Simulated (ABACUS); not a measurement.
## Band-structure run of TlI (part 1 of 2)

System: TlI (Pm-3m, 2 atoms in the cell).
Method: Kohn-Sham DFT of a periodic cell, LDA, PseudoDojo NC SR 0.4.1 LDA stringent, no spin polarisation (ABACUS 3.10.1).

The structure derives from an entry of the Crystallography Open Database. It belongs to a series of runs on one base structure; here: bands on the converged density.

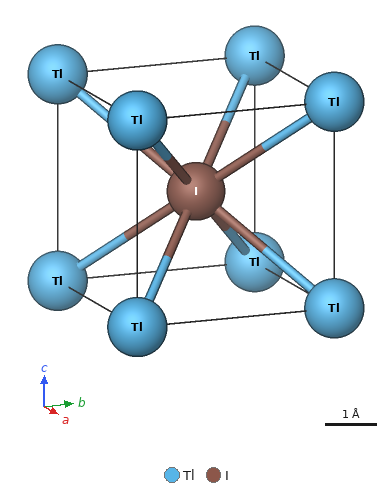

**Figure 1.** The structure as given in the input (ball-and-stick view of the cell of the calculation, seen slightly off an axis). An atom can appear more than once, as a periodic image. Near neighbours in the periodic cell (some may lie outside the picture): Tl has 8 I at 3.64 Å; I has 8 Tl at 3.64 Å.

### Summary

| quantity | value |
| --- | --- |
| outcome | converged |
| space group (tolerance 0.01 Å) | Pm-3m (221) |
| electrons treated | 38 |
| gap on the band path | 1.51 eV |
| hardware | 4 threads of Intel Xeon (Granite Rapids), 16 GiB of memory available, shared host |

### Notes

Spin–orbit coupling is left out, which matters for Tl.

### Input file
```
INPUT_PARAMETERS
suffix              TlI
calculation         nscf
basis_type          pw
pseudo_dir          ./
symmetry            -1
dft_functional      pz
ecutwfc             76.0
pseudo_rcut         7
nspin               1
nbands              29
ks_solver           dav
smearing_method     fd
smearing_sigma      0.00367493
scf_thr             1e-08
scf_nmax            100
mixing_type         broyden
mixing_beta         0.7
init_chg            file
pw_diag_thr         1e-07
out_band            1
kpar                4
```

### File STRU
```
ATOMIC_SPECIES
Tl 204.3800 Tl.upf
I 126.9045 I.upf

LATTICE_CONSTANT
1.8897261246

LATTICE_VECTORS
4.1980000000 0.0000000000 0.0000000000
0.0000000000 4.1980000000 0.0000000000
0.0000000000 0.0000000000 4.1980000000

ATOMIC_POSITIONS
Direct

Tl
0.0
1
0.0000000000 0.0000000000 0.0000000000 1 1 1

I
0.0
1
0.5000000000 0.5000000000 0.5000000000 1 1 1
```

### File KPT
```
K_POINTS
8
Line
0.00000000 0.00000000 0.00000000 10 // G
0.00000000 0.50000000 0.00000000 10 // X
0.50000000 0.50000000 0.00000000 10 // M
0.00000000 0.00000000 0.00000000 10 // G
0.50000000 0.50000000 0.50000000 10 // R
0.00000000 0.50000000 0.00000000 1 // X
0.50000000 0.50000000 0.00000000 10 // M
0.50000000 0.50000000 0.50000000 1 // R
```

Launched with:
```bash
OMP_NUM_THREADS=1 mpirun -np 4 abacus > log
```

### Output
```
ABACUS v3.10.1

               Atomic-orbital Based Ab-initio Computation at UStc

 ------------------------------------------------------------------------------------

 READING GENERAL INFORMATION
                           global_out_dir = OUT.TlI/
                           global_in_card = INPUT
                               pseudo_dir = ./
                              orbital_dir =
                                    DSIZE = 4
                                    GSIZE = 1

 READING UNITCELL INFORMATION
                                    ntype = 2
                  lattice constant (Bohr) = 1.88973
              lattice constant (Angstrom) = 1

 READING ATOM TYPE 1
                               atom label = Tl
                      L=0, number of zeta = 1
                      L=1, number of zeta = 1
                      L=2, number of zeta = 1
             number of atom for this type = 1

 READING ATOM TYPE 2
                               atom label = I
                      L=0, number of zeta = 1
                      L=1, number of zeta = 1
                      L=2, number of zeta = 1
             number of atom for this type = 1

                        TOTAL ATOM NUMBER = 2
DIRECT COORDINATES
    atom                   x                   y                   z     mag                  vx                  vy                  vz
taud_Tl1            0.0000000000        0.0000000000        0.0000000000  0.0000        0.0000000000        0.0000000000        0.0000000000
taud_I1            0.5000000000        0.5000000000        0.5000000000  0.0000        0.0000000000        0.0000000000        0.0000000000

                          Volume (Bohr^3) = 499.257
                             Volume (A^3) = 73.9821

 Lattice vectors: (Cartesian coordinate: in unit of a_0)
               +4.198                  +0                  +0
                   +0              +4.198                  +0
                   +0                  +0              +4.198
 Reciprocal vectors: (Cartesian coordinate: in unit of 2 pi/a_0)
            +0.238209                  -0                  +0
                   -0           +0.238209                  -0
                   +0                  -0           +0.238209
 The esolver type has been set to : ksdft_pw

                PAO radial cut off (Bohr) = 7

 Read in pseudopotential file is Tl.upf
                     pseudopotential type = NC
          exchange-correlation functional = SLAPWNOGXNOGC
                 nonlocal core correction = 1
                        valence electrons = 21
                                     lmax = 2
                           number of zeta = 5
                     number of projectors = 6
                           L of projector = 0
                           L of projector = 0
                           L of projector = 1
                           L of projector = 1
                           L of projector = 2
                           L of projector = 2
 XC functional updated to : pz
          exchange-correlation functional = PZ
                PAO radial cut off (Bohr) = 7

 Read in pseudopotential file is I.upf
                     pseudopotential type = NC
          exchange-correlation functional = SLA PW NOGXNOGC
                 nonlocal core correction = 1
                        valence electrons = 17
                                     lmax = 2
                           number of zeta = 3
                     number of projectors = 6
                           L of projector = 0
                           L of projector = 0
                           L of projector = 1
                           L of projector = 1
                           L of projector = 2
                           L of projector = 2
 XC functional updated to : pz
          exchange-correlation functional = PZ
     initial pseudo atomic orbital number = 22

 SETUP THE ELECTRONS NUMBER
            electron number of element Tl = 21
      total electron number of element Tl = 21
             electron number of element I = 17
       total electron number of element I = 17
            AUTOSET number of electrons:  = 38
                           occupied bands = 19
                                   NBANDS = 29
                                   NLOCAL = 18

%%%%%%%%%%%%%%%%%%%%%%%%%%%%%%%%%%%%%%%%%%%%%%%%%%%%%%%%%%%%%%%%%%%%%%%%%%%%%%%%%%%%%%%%%%%%%%%%%%%%%%%%%%
 Warning: the number of valence electrons in pseudopotential > 3 for Tl: [Xe] 4f14 5d10 6s2 6p1
 Warning: the number of valence electrons in pseudopotential > 7 for I: [Kr] 4d10 5s2 5p5
 Pseudopotentials with additional electrons can yield (more) accurate outcomes, but may be less efficient.
 If you're confident that your chosen pseudopotential is appropriate, you can safely ignore this warning.
%%%%%%%%%%%%%%%%%%%%%%%%%%%%%%%%%%%%%%%%%%%%%%%%%%%%%%%%%%%%%%%%%%%%%%%%%%%%%%%%%%%%%%%%%%%%%%%%%%%%%%%%%%

 SETUP THE PLANE WAVE BASIS
 energy cutoff for charge/potential (unit:Ry) = 304
            fft grid for charge/potential = [ 45, 45, 45 ]
                        fft grid division = [ 1, 1, 1 ]
        big fft grid for charge/potential = [ 45, 45, 45 ]
                                     nbxx = 91125
                                     nrxx = 91125

 SETUP PLANE WAVES FOR CHARGE/POTENTIAL
                    number of plane waves = 44473
                         number of sticks = 1517

 PARALLEL PW FOR CHARGE/POTENTIAL
     PROC   COLUMNS(POT)             PW
        1           1517          44473
 --------------- sum -------------------
        1           1517          44473
                            number of |g| = 406
                                  max |g| = 27.4638
                                  min |g| = 0

----------- Double Check Mixing Parameters Begin ------------
mixing_type: broyden
mixing_beta: 0.7
mixing_gg0: 1
mixing_gg0_min: 0.1
mixing_ndim: 8
----------- Double Check Mixing Parameters End ------------

 SETUP K-POINTS
                                    nspin = 1
                                   nkstot = 62
K-POINTS DIRECT COORDINATES
 KPOINTS    DIRECT_X    DIRECT_Y    DIRECT_Z  WEIGHT
       1  0.00000000  0.00000000  0.00000000  1.0000
       2  0.00000000  0.05000000  0.00000000  1.0000
       3  0.00000000  0.10000000  0.00000000  1.0000
       4  0.00000000  0.15000000  0.00000000  1.0000
       5  0.00000000  0.20000000  0.00000000  1.0000
       6  0.00000000  0.25000000  0.00000000  1.0000
       7  0.00000000  0.30000000  0.00000000  1.0000
       8  0.00000000  0.35000000  0.00000000  1.0000
       9  0.00000000  0.40000000  0.00000000  1.0000
      10  0.00000000  0.45000000  0.00000000  1.0000
      11  0.00000000  0.50000000  0.00000000  1.0000
      12  0.05000000  0.50000000  0.00000000  1.0000
      13  0.10000000  0.50000000  0.00000000  1.0000
      14  0.15000000  0.50000000  0.00000000  1.0000
      15  0.20000000  0.50000000  0.00000000  1.0000
      16  0.25000000  0.50000000  0.00000000  1.0000
      17  0.30000000  0.50000000  0.00000000  1.0000
      18  0.35000000  0.50000000  0.00000000  1.0000
      19  0.40000000  0.50000000  0.00000000  1.0000
      20  0.45000000  0.50000000  0.00000000  1.0000
      21  0.50000000  0.50000000  0.00000000  1.0000
      22  0.45000000  0.45000000  0.00000000  1.0000
      23  0.40000000  0.40000000  0.00000000  1.0000
      24  0.35000000  0.35000000  0.00000000  1.0000
      25  0.30000000  0.30000000  0.00000000  1.0000
      26  0.25000000  0.25000000  0.00000000  1.0000
      27  0.20000000  0.20000000  0.00000000  1.0000
      28  0.15000000  0.15000000  0.00000000  1.0000
      29  0.10000000  0.10000000  0.00000000  1.0000
      30  0.05000000  0.05000000  0.00000000  1.0000
[... 32 further k points ...]

           k-point number in this process = 16
       minimum distributed K point number = 15

[... K-POINTS CARTESIAN COORDINATES: 16 rows ...]

[... K-POINTS DIRECT COORDINATES: 16 rows ...]

 SETUP PLANE WAVES FOR WAVE FUNCTIONS
     energy cutoff for wavefunc (unit:Ry) = 76
              fft grid for wave functions = [ 45, 45, 45 ]
                    number of plane waves = 6451
                         number of sticks = 421

 PARALLEL PW FOR WAVE FUNCTIONS
     PROC   COLUMNS(POT)             PW
        1            421           6451
 --------------- sum -------------------
        1            421           6451

 SETUP NONLOCAL PSEUDOPOTENTIALS IN PLANE WAVE BASIS
 Tl non-local projectors:
 projector 1 L=0
 projector 2 L=0
 projector 3 L=1
 projector 4 L=1
 projector 5 L=2
 projector 6 L=2
 I non-local projectors:
 projector 1 L=0
 projector 2 L=0
 projector 3 L=1
 projector 4 L=1
 projector 5 L=2
 projector 6 L=2
      TOTAL NUMBER OF NONLOCAL PROJECTORS = 36

 Init Non-Local PseudoPotential table :
 Init Non-Local-Pseudopotential done.

                                     npwx = 5606

 Make real space PAO into reciprocal space.
       max mesh points in Pseudopotential = 701
     dq(describe PAO in reciprocal space) = 0.01
                                    max q = 1050

 number of pseudo atomic orbitals for Tl is 5
WARNING: norm of atomic wavefunction # 3 of atomic type Tl is 0.999998, renormalized
WARNING: norm of atomic wavefunction # 4 of atomic type Tl is 0.999683, renormalized
WARNING: norm of atomic wavefunction # 5 of atomic type Tl is 0.978612, renormalized

 number of pseudo atomic orbitals for I is 3
WARNING: norm of atomic wavefunction # 2 of atomic type I is 0.999992, renormalized
WARNING: norm of atomic wavefunction # 3 of atomic type I is 0.999459, renormalized

 -------------------------------------------
 NONSELF-CONSISTENT
 -------------------------------------------
                                 init_chg = file
 try to read charge from file
 Read in the charge density: OUT.TlI//TlI-CHARGE-DENSITY.restart

 PW ALGORITHM --------------- ION=   1  ELEC=   1--------------------------------

 k(1/62) Iter steps (avg)=14 threshold=1e-07
 k(2/62) Iter steps (avg)=13 threshold=1e-07
 k(3/62) Iter steps (avg)=11 threshold=1e-07

 k(4/62) Iter steps (avg)=11 threshold=1e-07
```
